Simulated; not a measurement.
# SiNH (singlet): correlated methods under varied settings at distance Si1–N2 = 2.198 Å

What do other methods and options give for SiNH (singlet) at this geometry, and how long do they take?

Program: an electronic-structure code, Gaussian basis. Level of theory: the settings change from run to run. These are calculated values, not measurements.

29 further runs of the same task are left out: 5 for a known fault of the program, 19 that didn't finish, 5 set aside as unsound or not needed.

## 1. The geometry

The geometry derives from a PBE0/def2-TZVP stationary point (not a proven minimum). One bond is set to the value named and the two fragments are kept rigid.

3 atoms, charge 0, spin multiplicity 1.

Atoms are counted from 1 here; the program's logs count them from 0.

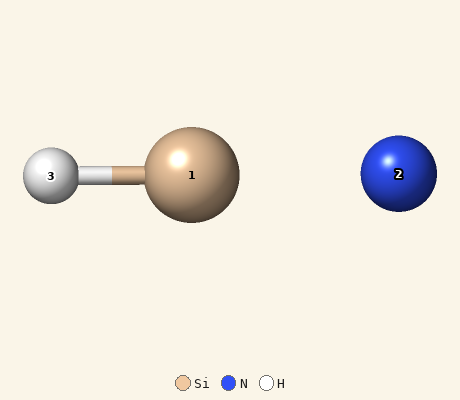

The geometry (silicon light orange, nitrogen blue, hydrogen white); atoms are numbered from 1 in the order of the file.

## 2. NEVPT2(6,3)/cc-pVDZ

in.yaml

```yaml
crystal:
  periodic: [false, false, false]
  atoms:
    - {symbol: Si, position_ang: [0.000000, 0.000000, 0.236949]}
    - {symbol: N, position_ang: [0.000000, 0.000000, -1.961051]}
    - {symbol: H, position_ang: [0.000000, 0.000000, 1.724101]}
basis:
  gaussian: {orbitals: cc-pVDZ}
correlation: {method: sc_nevpt2, electrons: outside_noble_gas, active_space: {window: {electrons: 6, orbitals: 3}}}
```

Launch:

```sh
$ dft run in.yaml --threads 1 --pin off --events-out ev --progress --plain --max-ram 2393MiB
```

The program printed:

```text
Functional definition: HF
  name "HF"
  cite "Fock, Z. Phys. 61, 126 (1930) doi:10.1007/BF01340294"
  parent pbe
  exchange = exact_x
  correlation = 0
365 factors; integrals over basis functions are off by at most 1.1e-3 eV
mean field evaluation 1: about -9340.0873 eV, gradient 5.5e1 eV
mean field evaluation 2: about -9340.0879 eV, gradient 5.5e1 eV
mean field evaluation 4: about -9349.1404 eV, gradient 2.0e1 eV
mean field evaluation 8: about -9350.7928 eV, gradient 4.5e-1 eV
mean field evaluation 16: about -9350.7929 eV, gradient 9.4e-4 eV
mean field evaluation 32: about -9350.7933 eV, gradient 4.2e-3 eV
mean field evaluation 64: about -9343.0442 eV, gradient 1.5e1 eV
mean field evaluation 96: about -9350.7817 eV, gradient 4.1e-1 eV
mean field evaluation 128: about -9350.7932 eV, gradient 7.8e-3 eV
mean field evaluation 160: about -9348.9451 eV, gradient 9.1e-2 eV
mean field evaluation 192: about -9342.5064 eV, gradient 2.1e0 eV
mean field evaluation 224: about -9350.7929 eV, gradient 2.0e-2 eV
mean field -9350.79325579 eV, -343.6353139549 hartree, gradient 2.1e-6 eV, S^2 0.000000; 16 other end points of the search recorded, 0 dependent functions left out; unrestricted orbitals would lower it
reference -9350.79325579 eV, -343.6353139549 hartree; 11, 11 occupied and 26, 26 virtual orbitals, 365 factors
state -9350.79325579 eV, -343.6353139549 hartree
state -9350.79325579 eV, -343.6353139549 hartree; corrected -9357.55146440 eV, -343.8836735405 hartree
WARN: 3 active orbitals are nearly empty or full. The corrections depend on them more than the energy does, and are more stable in an active space without them
Total energy: -9357.55146440 eV, -343.8836735405 hartree
```

Wall time 2 s (1 thread of Arm Neoverse V1, shared host).

From the report: 1 determinant; active occupations 2.00, 2.00, 2.00. The report marks this result as in doubt.

## 3. HF/6-31G

in.yaml

```yaml
crystal:
  periodic: [false, false, false]
  atoms:
    - {symbol: Si, position_ang: [0.000000, 0.000000, 0.236949]}
    - {symbol: N, position_ang: [0.000000, 0.000000, -1.961051]}
    - {symbol: H, position_ang: [0.000000, 0.000000, 1.724101]}
basis:
  gaussian: {orbitals: 6-31G}
magnetization: {spin_polarized: false}
hamiltonian: {xc: hf}
output: {orbitals: {seedname: orbitals}}
```

Same command.

The program printed:

```text
Functional definition: HF
  name "HF"
  cite "Fock, Z. Phys. 61, 126 (1930) doi:10.1007/BF01340294"
  parent pbe
  exchange = exact_x
  correlation = 0
304 factors; integrals over basis functions are off by at most 1.9e-4 eV
mean field evaluation 1: about -9338.5497 eV, gradient 5.5e1 eV
mean field evaluation 2: about -9338.5498 eV, gradient 5.5e1 eV
mean field evaluation 4: about -9347.2950 eV, gradient 2.5e1 eV
mean field evaluation 8: about -9349.4804 eV, gradient 3.1e-1 eV
mean field evaluation 16: about -9349.4804 eV, gradient 4.3e-4 eV
mean field evaluation 32: about -9349.1527 eV, gradient 1.8e0 eV
mean field evaluation 64: about -9344.5347 eV, gradient 1.5e1 eV
mean field evaluation 96: about -9325.1532 eV, gradient 3.8e1 eV
mean field evaluation 128: about -9340.6251 eV, gradient 3.4e1 eV
mean field -9349.51365470 eV, -343.5882894821 hartree, gradient 2.5e-5 eV, S^2 0.000000; 2 other end points of the search recorded, 0 dependent functions left out
reference -9349.51365470 eV, -343.5882894821 hartree; 11, 11 occupied and 13, 13 virtual orbitals, 304 factors
Total energy: -9349.51365470 eV, -343.5882894821 hartree
```

Run time: 0.24 s. Hardware: 1 thread of Arm Neoverse V1, shared host.

## 4. MRCISD+Q(6,4)/6-31G

in.yaml, as its differences from that of step 3:

```diff
@@ -8,4 +8,2 @@
   gaussian: {orbitals: 6-31G}
-magnetization: {spin_polarized: false}
-hamiltonian: {xc: hf}
-output: {orbitals: {seedname: orbitals}}
+correlation: {method: fic_mrcisd_q, electrons: valence, active_space: {window: {electrons: 6, orbitals: 4}}}
```

Same command.

The program printed, shortened:

```text
Functional definition: HF
  name "HF"
  cite "Fock, Z. Phys. 61, 126 (1930) doi:10.1007/BF01340294"
  parent pbe
[...]
304 factors; integrals over basis functions are off by at most 1.9e-4 eV
[...]
mean field -9349.51365470 eV, -343.5882894821 hartree, gradient 8.8e-6 eV, S^2 0.000000; 11 other end points of the search recorded, 0 dependent functions left out; unrestricted orbitals would lower it
reference -9349.51365470 eV, -343.5882894821 hartree; 11, 11 occupied and 13, 13 virtual orbitals, 304 factors
state -9351.85638732 eV, -343.6743833181 hartree
contracted CI cycle   1: correlation 0.00000000 eV, 0.0000000000 hartree, residual 1.34e1 eV
contracted CI cycle   2: correlation -3.27112182 eV, -0.1202115098 hartree, residual 4.00e0 eV
contracted CI cycle   3: correlation -3.78920449 eV, -0.1392506966 hartree, residual 2.49e0 eV
contracted CI cycle   4: correlation -4.04980386 eV, -0.1488275467 hartree, residual 1.83e0 eV
[...]
contracted CI cycle   7: correlation -4.21085818 eV, -0.1547461838 hartree, residual 2.69e-1 eV
contracted CI cycle   8: correlation -4.21271842 eV, -0.1548145463 hartree, residual 1.23e-1 eV
contracted CI cycle   9: correlation -4.21313499 eV, -0.1548298551 hartree, residual 4.98e-2 eV
contracted CI cycle  10: correlation -4.21319561 eV, -0.1548320829 hartree, residual 1.83e-2 eV
contracted CI cycle  11: correlation -4.21320410 eV, -0.1548323950 hartree, residual 6.94e-3 eV
contracted CI cycle  12: correlation -4.21320546 eV, -0.1548324448 hartree, residual 3.17e-3 eV
contracted CI cycle  13: correlation -4.21320575 eV, -0.1548324555 hartree, residual 1.50e-3 eV
contracted CI cycle  14: correlation -4.21320581 eV, -0.1548324577 hartree, residual 6.79e-4 eV
contracted CI cycle  15: correlation -4.21320582 eV, -0.1548324582 hartree, residual 3.31e-4 eV
state -9351.85638732 eV, -343.6743833181 hartree; corrected -9357.57819423 eV, -343.8846558435 hartree
WARN: 1 active orbitals are nearly empty or full. The corrections depend on them more than the energy does, and are more stable in an active space without them
Total energy: -9357.57819423 eV, -343.8846558435 hartree
```

Run time: 1.4 s. Hardware: 1 thread of Arm Neoverse V1, shared host.

From the report: 8 determinants; active occupations 2.00, 2.00, 1.53, 0.48. The report marks this result as in doubt.

## 5. MRCISD+Q(4,3)/6-31G

in.yaml, as its differences from that of step 4:

```diff
@@ -8,2 +8,2 @@
   gaussian: {orbitals: 6-31G}
-correlation: {method: fic_mrcisd_q, electrons: valence, active_space: {window: {electrons: 6, orbitals: 4}}}
+correlation: {method: fic_mrcisd_q, electrons: all, active_space: {window: {electrons: 4, orbitals: 3}}}
```

Same command.

The program printed, shortened:

```text
Functional definition: HF
  name "HF"
  cite "Fock, Z. Phys. 61, 126 (1930) doi:10.1007/BF01340294"
  parent pbe
[...]
304 factors; integrals over basis functions are off by at most 1.9e-4 eV
[...]
mean field -9349.51365470 eV, -343.5882894821 hartree, gradient 8.8e-6 eV, S^2 0.000000; 11 other end points of the search recorded, 0 dependent functions left out; unrestricted orbitals would lower it
reference -9349.51365470 eV, -343.5882894821 hartree; 11, 11 occupied and 13, 13 virtual orbitals, 304 factors
state -9351.85483615 eV, -343.6743263135 hartree
contracted CI cycle   1: correlation 0.00000000 eV, 0.0000000000 hartree, residual 1.49e1 eV
contracted CI cycle   2: correlation -3.41528907 eV, -0.1255095584 hartree, residual 3.89e0 eV
contracted CI cycle   3: correlation -3.89241208 eV, -0.1430435056 hartree, residual 2.54e0 eV
[...]
contracted CI cycle   6: correlation -4.29374379 eV, -0.1577921738 hartree, residual 5.69e-1 eV
contracted CI cycle   7: correlation -4.30143477 eV, -0.1580748121 hartree, residual 2.79e-1 eV
contracted CI cycle   8: correlation -4.30313438 eV, -0.1581372717 hartree, residual 1.21e-1 eV
contracted CI cycle   9: correlation -4.30344548 eV, -0.1581487046 hartree, residual 5.24e-2 eV
contracted CI cycle  10: correlation -4.30350095 eV, -0.1581507429 hartree, residual 2.05e-2 eV
contracted CI cycle  11: correlation -4.30350917 eV, -0.1581510449 hartree, residual 8.33e-3 eV
contracted CI cycle  12: correlation -4.30351088 eV, -0.1581511078 hartree, residual 4.00e-3 eV
contracted CI cycle  13: correlation -4.30351126 eV, -0.1581511216 hartree, residual 1.75e-3 eV
contracted CI cycle  14: correlation -4.30351132 eV, -0.1581511239 hartree, residual 7.23e-4 eV
state -9351.85483615 eV, -343.6743263135 hartree; corrected -9357.63187896 eV, -343.8866287212 hartree
Total energy: -9357.63187896 eV, -343.8866287212 hartree
```

It took 1.3 s on 1 thread of Arm Neoverse V1, shared host.

From the report: 5 determinants; active occupations 2.00, 1.53, 0.48.

## 6. MRCISD+Q(8,4)/cc-pVDZ

in.yaml

```yaml
crystal:
  periodic: [false, false, false]
  atoms:
    - {symbol: Si, position_ang: [0.000000, 0.000000, 0.236949]}
    - {symbol: N, position_ang: [0.000000, 0.000000, -1.961051]}
    - {symbol: H, position_ang: [0.000000, 0.000000, 1.724101]}
basis:
  gaussian: {orbitals: cc-pVDZ}
hamiltonian: {pseudopotentials: {relativity: none}}
correlation: {method: fic_mrcisd_q, electrons: valence, active_space: {window: {electrons: 8, orbitals: 4}}}
```

Same command.

The program printed, shortened:

```text
Functional definition: HF
  name "HF"
  cite "Fock, Z. Phys. 61, 126 (1930) doi:10.1007/BF01340294"
  parent pbe
[...]
365 factors; integrals over basis functions are off by at most 1.1e-3 eV
[...]
mean field -9350.79325579 eV, -343.6353139549 hartree, gradient 2.1e-6 eV, S^2 0.000000; 16 other end points of the search recorded, 0 dependent functions left out; unrestricted orbitals would lower it
reference -9350.79325579 eV, -343.6353139549 hartree; 11, 11 occupied and 26, 26 virtual orbitals, 365 factors
state -9350.79325579 eV, -343.6353139549 hartree
contracted CI cycle   1: correlation 0.00000000 eV, 0.0000000000 hartree, residual 2.16e1 eV
contracted CI cycle   2: correlation -6.70708101 eV, -0.2464806807 hartree, residual 5.27e0 eV
contracted CI cycle   3: correlation -7.43107119 eV, -0.2730868292 hartree, residual 2.75e0 eV
contracted CI cycle   4: correlation -7.62025015 eV, -0.2800390277 hartree, residual 1.46e0 eV
[...]
contracted CI cycle   7: correlation -7.69312115 eV, -0.2827169876 hartree, residual 1.41e-1 eV
contracted CI cycle   8: correlation -7.69357257 eV, -0.2827335772 hartree, residual 6.74e-2 eV
contracted CI cycle   9: correlation -7.69367850 eV, -0.2827374697 hartree, residual 3.21e-2 eV
contracted CI cycle  10: correlation -7.69370597 eV, -0.2827384795 hartree, residual 1.47e-2 eV
contracted CI cycle  11: correlation -7.69371183 eV, -0.2827386949 hartree, residual 6.95e-3 eV
contracted CI cycle  12: correlation -7.69371303 eV, -0.2827387387 hartree, residual 3.45e-3 eV
contracted CI cycle  13: correlation -7.69371335 eV, -0.2827387507 hartree, residual 1.84e-3 eV
contracted CI cycle  14: correlation -7.69371344 eV, -0.2827387538 hartree, residual 8.09e-4 eV
contracted CI cycle  15: correlation -7.69371345 eV, -0.2827387543 hartree, residual 3.43e-4 eV
state -9350.79325579 eV, -343.6353139549 hartree; corrected -9360.65384754 eV, -343.9976840180 hartree
WARN: 4 active orbitals are nearly empty or full. The corrections depend on them more than the energy does, and are more stable in an active space without them
Total energy: -9360.65384754 eV, -343.9976840180 hartree
```

Run time: 2 s. Hardware: 1 thread of Arm Neoverse V1, shared host.

From the report: 1 determinant; active occupations 2.00, 2.00, 2.00, 2.00. The report marks this result as in doubt.

## 7. BCCD(T) on UHF/6-31G

in.yaml

```yaml
crystal:
  periodic: [false, false, false]
  atoms:
    - {symbol: Si, position_ang: [0.000000, 0.000000, 0.236949]}
    - {symbol: N, position_ang: [0.000000, 0.000000, -1.961051]}
    - {symbol: H, position_ang: [0.000000, 0.000000, 1.724101]}
basis:
  gaussian: {orbitals: 6-31G}
magnetization: {spin_polarized: true, initial_magnetization: 0}
correlation: {method: bccd_t, electrons: outside_noble_gas}
accuracy: high
output: {forces: true}
```

The command is unchanged.

The program printed, shortened:

```text
Functional definition: HF
  name "HF"
  cite "Fock, Z. Phys. 61, 126 (1930) doi:10.1007/BF01340294"
  parent pbe
[...]
514 factors; integrals over basis functions are off by at most 3.3e-9 eV
[...]
mean field -9354.12577487 eV, -343.7577817725 hartree, gradient 1.9e-8 eV, S^2 2.505264; 14 other end points of the search recorded, 0 dependent functions left out
determinant -9354.12577487 eV, -343.7577817725 hartree, with singles and doubles -9356.94281915 eV, -343.8613062401 hartree
determinant -9352.05176964 eV, -343.6815634860 hartree, with singles and doubles -9355.33707679 eV, -343.8022962969 hartree
determinant -9351.48190972 eV, -343.6606215202 hartree, with singles and doubles -9355.06181886 eV, -343.7921807546 hartree
determinant -9351.33213953 eV, -343.6551175670 hartree, with singles and doubles -9356.32024665 eV, -343.8384271227 hartree
[...]
reference -9354.12577487 eV, -343.7577817725 hartree; 5, 5 occupied and 13, 13 virtual orbitals, 514 factors
second order -1.73822605 eV of doubles, -0.00000000 eV of singles
cycle   1  -2.98435327 eV  change    3.9e-3 eV  update   1.2e-1
[...]
cycle  48  -2.83284878 eV  change  -2.1e-10 eV  update  1.0e-10
perturbative correction -0.39066288 eV, -0.0143565960 hartree
WARN: the results are in doubt because among natural orbitals full CI differs from the method by -0.217 eV
[...]
Total energy: -9357.34928653 eV, -343.8762436409 hartree
Atom 0 at     0.000000     0.000000     0.236949 Å, force    -0.000000     0.000000    -5.146850 eV/Å
Atom 1 at     0.000000     0.000000    -1.961051 Å, force     0.000000    -0.000000     4.575087 eV/Å
Atom 2 at     0.000000     0.000000     1.724101 Å, force     0.000000    -0.000000     0.571763 eV/Å
Dipole moment:     0.000000    -0.000000     0.448284 e Å
In doubt: among natural orbitals full CI differs from the method by -0.217 eV
```

Wall time 4.5 s (1 thread of Arm Neoverse V1, shared host).

From the report: ⟨S²⟩ of the determinant 2.505 (pure singlet: 0.00); correlation -3.2235 eV; largest double amplitude 0.19. The determinant is far from a pure spin state, so its energy mixes those of several spin states (harmless only where they are near-degenerate, as at dissociation). Mind the lines of doubt at the end of the log.

## 8. CCSD on UHF/6-31++G**

in.yaml

```yaml
crystal:
  periodic: [false, false, false]
  atoms:
    - {symbol: Si, position_ang: [0.000000, 0.000000, 0.236949]}
    - {symbol: N, position_ang: [0.000000, 0.000000, -1.961051]}
    - {symbol: H, position_ang: [0.000000, 0.000000, 1.724101]}
basis:
  gaussian: {orbitals: "6-31++G**", fitting: {mean_field: def2-universal-jkfit}}
magnetization: {spin_polarized: true, initial_magnetization: 0}
correlation: {method: ccsd, electrons: outside_noble_gas, diis_vectors: 1}
```

The command is unchanged.

The program printed, shortened:

```text
Functional definition: HF
  name "HF"
  cite "Fock, Z. Phys. 61, 126 (1930) doi:10.1007/BF01340294"
  parent pbe
[...]
223 factors; integrals over basis functions are off by at most 3.4e-1 eV
[...]
mean field -9354.68991235 eV, -343.7785134424 hartree, gradient 2.5e-6 eV, S^2 2.508184; 20 other end points of the search recorded, 0 dependent functions left out
determinant -9354.68991235 eV, -343.7785134424 hartree, with singles and doubles -9359.77380307 eV, -343.9653429801 hartree
determinant -9353.41173533 eV, -343.7315413032 hartree, with singles and doubles -9359.33269648 eV, -343.9491326120 hartree
determinant -9353.35942485 eV, -343.7296189284 hartree, with singles and doubles -9359.61480585 eV, -343.9594999402 hartree
determinant -9353.21025502 eV, -343.7241370383 hartree, with singles and doubles -9358.67952723 eV, -343.9251290849 hartree
[...]
determinant -9353.41173533 eV, -343.7315413032 hartree, with singles and doubles -9359.76641803 eV, -343.9650715850 hartree
determinant -9353.35942485 eV, -343.7296189284 hartree, with singles and doubles -9359.83140366 eV, -343.9674597628 hartree
determinant -9350.43668238 eV, -343.6222101237 hartree, with singles and doubles -9359.50191027 eV, -343.9553511040 hartree
6 core orbitals not correlated: weight in the atoms' cores, before any rotation towards them, 1.000 or more for the frozen orbitals, at most 0.000 for the correlated occupied ones
reference -9354.68991235 eV, -343.7785134424 hartree; 5, 5 occupied and 37, 37 virtual orbitals, 223 factors
second order -3.77270114 eV of doubles, -0.00000000 eV of singles
cycle   1  -5.22420606 eV  change    2.1e-6 eV  update   4.7e-6
[...]
cycle   4  -5.22419678 eV  change    1.7e-6 eV  update   1.4e-6
WARN: the results are in doubt because among natural orbitals full CI differs from the method by -0.280 eV
Total energy: -9359.91410913 eV, -343.9704991328 hartree
In doubt: among natural orbitals full CI differs from the method by -0.280 eV
```

Wall time 9 s (1 thread of Arm Neoverse V1, shared host).

From the report: ⟨S²⟩ of the determinant 2.508 (pure singlet: 0.00); correlation -5.2242 eV; T1 0.094; largest double amplitude 0.07. The determinant is far from a pure spin state, so its energy mixes those of several spin states (harmless only where they are near-degenerate, as at dissociation). Mind the lines of doubt at the end of the log.

## 9. CCSDT(Q)/B/cc-pVDZ

in.yaml

```yaml
crystal:
  periodic: [false, false, false]
  atoms:
    - {symbol: Si, position_ang: [0.000000, 0.000000, 0.236949]}
    - {symbol: N, position_ang: [0.000000, 0.000000, -1.961051]}
    - {symbol: H, position_ang: [0.000000, 0.000000, 1.724101]}
basis:
  gaussian: {orbitals: cc-pVDZ}
magnetization: {spin_polarized: false}
hamiltonian: {xc: {name: PBE}}
correlation: {method: ccsdt_q_b, electrons: valence, diis_vectors: 4}
```

Same command.

The program printed, shortened:

```text
Functional definition: PBE
  name "PBE"
  cite "Perdew, Burke & Ernzerhof, Phys. Rev. Lett. 77, 3865 (1996) doi:10.1103/PhysRevLett.77.3865"
  parent pbe
[...]
662 factors; integrals over basis functions are off by at most 1.3e-7 eV
[...]
mean field -9371.22133799 eV, -344.3860321290 hartree, gradient 4.9e-7 eV, S^2 0.000000; 0 other end points of the search recorded, 0 dependent functions left out; unrestricted orbitals would lower it
[...]
unrestricted determinant -9355.26351146 eV, -343.7995928208 hartree, S^2 2.5138
6 core orbitals not correlated: weight in the atoms' cores, before any rotation towards them, 1.000 or more for the frozen orbitals, at most 0.000 for the correlated occupied ones
reference -9349.19809407 eV, -343.5766928431 hartree; 5, 5 occupied and 26, 26 virtual orbitals, 662 factors
second order -13.62901098 eV of doubles, -0.78785935 eV of singles
cycle   1  -8.12509589 eV  change     4.1e0 eV  update   3.9e-1
[...]
cycle  74  -11.83916234 eV  change    2.8e-7 eV  update   1.2e-7
perturbative correction -0.36041657 eV, -0.0132450646 hartree
WARN: the results are in doubt because among natural orbitals full CI differs from the method by +0.121 eV
Total energy: -9361.39767298 eV, -344.0250190988 hartree
In doubt: among natural orbitals full CI differs from the method by +0.121 eV
```

Run time: 13 s. Hardware: 1 thread of Arm Neoverse V1, shared host.

From the report: correlation -12.1996 eV; T1 0.030; largest double amplitude 0.32. The orbitals are Kohn-Sham ones, so correlation energy and T1 don't compare with those on Hartree-Fock orbitals. Mind the lines of doubt at the end of the log.

## 10. All runs side by side

Where basis and cores are those of an earlier FCI/6-31G run (-9357.6516 eV), and the state is the same kind, the miss against it is given. † marks a result that the program doubts.

```
                                 level         correlated  functions  energy (eV)  from FCI (meV)    time
                 NEVPT2(6,3)/cc-pVDZ †  outside noble gas         37   -9357.5515                     2 s
                              HF/6-31G                            24   -9349.5137          8137.9  0.24 s
                 MRCISD+Q(6,4)/6-31G †            valence         24   -9357.5782                   1.4 s
                   MRCISD+Q(4,3)/6-31G                all         24   -9357.6319                   1.3 s
               MRCISD+Q(8,4)/cc-pVDZ †            valence         37   -9360.6538                     2 s
                BCCD(T) on UHF/6-31G †  outside noble gas         24   -9357.3493           302.3   4.5 s
               CCSD on UHF/6-31++G** †  outside noble gas         48   -9359.9141                     9 s
CCSDT(Q)/B/cc-pVDZ (on PBE orbitals) †            valence         37   -9361.3977                    13 s
```

## 11. Results

| quantity | value |
| --- | --- |
| runs | 8 |
| quickest | HF/6-31G, 0.24 s |
| slowest | CCSDT(Q)/B/cc-pVDZ (on PBE orbitals) †, 13 s |

In words: Total energies in different bases, with other cores or another treatment of relativity can't be set against each other. CCSDT(Q)/B/cc-pVDZ (on PBE orbitals) † took 54 times as long as HF/6-31G; the jobs differ in more than the method. Hartree-Fock, CASSCF and CASCI lack dynamic correlation by design.
